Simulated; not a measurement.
# Run report: C₂H₈N₂O₂W, single-point calculation

C₂H₈N₂O₂W (W(NH)2(OMe)2), computed with RKS PBE0-D4/def2-TZVP.

The geometry comes from this level: PBE-D4/def2-SVP.

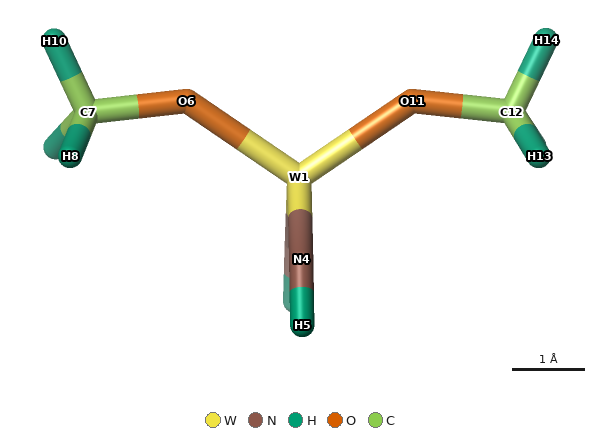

Fig. 1: The structure (stick view, seen at a tilt; atoms are numbered from 1 in the order of the input). Sticks mark near contacts.

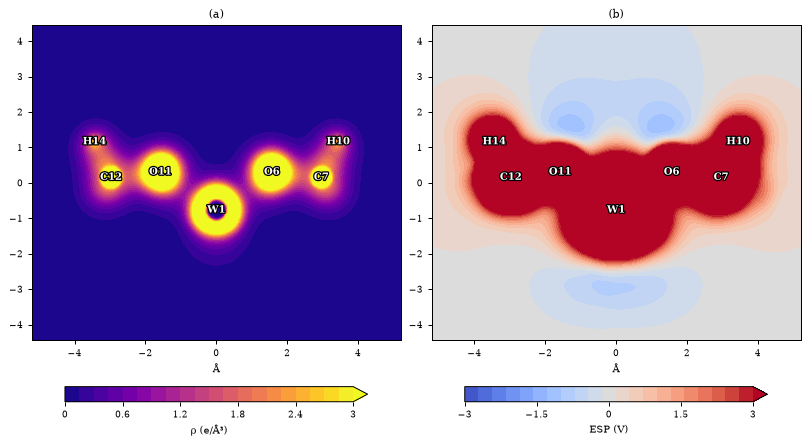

Fig. 2: (a) total electron density; (b) electrostatic potential on the plane of atoms O11, C12 and H14. W–O (1.90 Å): ρ at the midpoint is about 1 e/Å³.

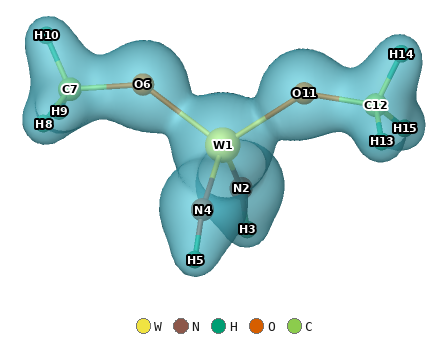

Fig. 3: Isosurface of the total electron density at 0.6 e/Å³ (cyan), seen at an oblique angle. At this value the surface is in one piece. On the grid the lowest density along these lines, outside the cores, is 1.7 e/Å³ (C–O, 1.40 Å), 1.5 e/Å³ (W–N, 1.77 Å), 1 e/Å³ (W–O, 1.90 Å) and 2.1 e/Å³ (N–H, 1.02 Å).

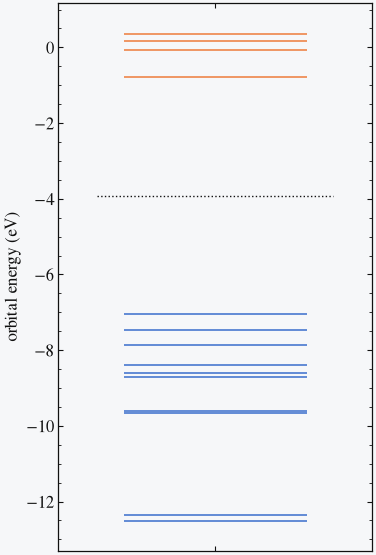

Fig. 4: Orbital energies near the frontier; the dotted line parts filled from empty levels, and levels within 0.02 eV of each other stand side by side. Highest filled −7.05 eV, lowest empty −0.80 eV, 6.25 eV apart.

The input that produced these results follows, with the program's output.

Input
```yaml
crystal:
  periodic: [false, false, false]
  atoms:
    - {symbol: W, position_ang: [0.145325, 0.091744, 0.161134]}
    - {symbol: N, position_ang: [-0.044736, 0.671746, 1.823944]}
    - {symbol: H, position_ang: [0.225704, 1.074779, 2.723271]}
    - {symbol: N, position_ang: [1.842100, 0.269098, -0.318037]}
    - {symbol: H, position_ang: [2.827688, 0.513205, -0.198865]}
    - {symbol: O, position_ang: [-0.934141, 1.142012, -1.002874]}
    - {symbol: C, position_ang: [-1.008257, 2.456702, -1.492743]}
    - {symbol: H, position_ang: [-0.051370, 2.765557, -1.971734]}
    - {symbol: H, position_ang: [-1.243357, 3.177729, -0.677321]}
    - {symbol: H, position_ang: [-1.816006, 2.516189, -2.253756]}
    - {symbol: O, position_ang: [-0.339049, -1.747554, 0.084220]}
    - {symbol: C, position_ang: [0.027667, -2.973563, 0.663839]}
    - {symbol: H, position_ang: [1.086795, -3.228646, 0.432724]}
    - {symbol: H, position_ang: [-0.621779, -3.777901, 0.255827]}
    - {symbol: H, position_ang: [-0.096592, -2.951097, 1.770361]}
basis:
  gaussian: {orbitals: def2-TZVP, initial_orbitals: start.molden}
hamiltonian: {xc: pbe0, dispersion: d4}
scf: {omitted_lower_state_checks: [starts]}
output: {orbitals: {seedname: orbitals}}
```

Command:
```bash
dft run in.yaml --threads 4 --pin off --events-out ev --progress --plain --max-ram 8704MiB
```

Log
```
Functional definition: PBE0
  name "PBE0"
  cite "Adamo & Barone, J. Chem. Phys. 110, 6158 (1999) doi:10.1063/1.478522"
  cite "Perdew, Burke & Ernzerhof, Phys. Rev. Lett. 77, 3865 (1996) doi:10.1103/PhysRevLett.77.3865"
  parent pbe
  parameter a = 0.25
  parameter kappa = 0.804
  parameter beta = 0.06672455060314922
  exchange = (1 - a)*pbe_x(kappa = kappa, mu = beta*pi^2/3) + a*exact_x
  correlation = pbe_c(beta = beta)
these checks for a lower state are left out or cut short: starts
1724 factors; their error is unknown
mean field evaluation 1: about -11095.0444 eV, gradient 1.8e2 eV
mean field evaluation 2: about -11100.1017 eV, gradient 5.5e0 eV
mean field evaluation 4: about -11100.2199 eV, gradient 4.7e-1 eV
mean field evaluation 8: about -11100.2202 eV, gradient 1.4e-5 eV
mean field -11100.22021831 eV, -407.9255690232 hartree, gradient 1.4e-5 eV, S^2 0.000000; 0 other end points of the search recorded, 0 dependent functions left out
reference -11100.22026007 eV, -407.9255705581 hartree; 32, 32 occupied and 242, 242 virtual orbitals, 1724 factors
Total energy: -11100.52338724 eV, -407.9367102760 hartree
Checks for a lower state left out: starts
```

Summary

```csv
quantity,value
outcome,converged
total energy,−11100.5234 eV
mean-field energy,−11100.2203 eV
dispersion energy,−0.3031 eV
SCF solution under orbital rotations,stable
HOMO,−7.05 eV
LUMO,−0.80 eV
hardware,"4 threads of Arm Neoverse V2, 23 GiB of memory available, shared host"
wall time,5.5 s (CPU time 19 s)
peak memory,0.85 GiB
```
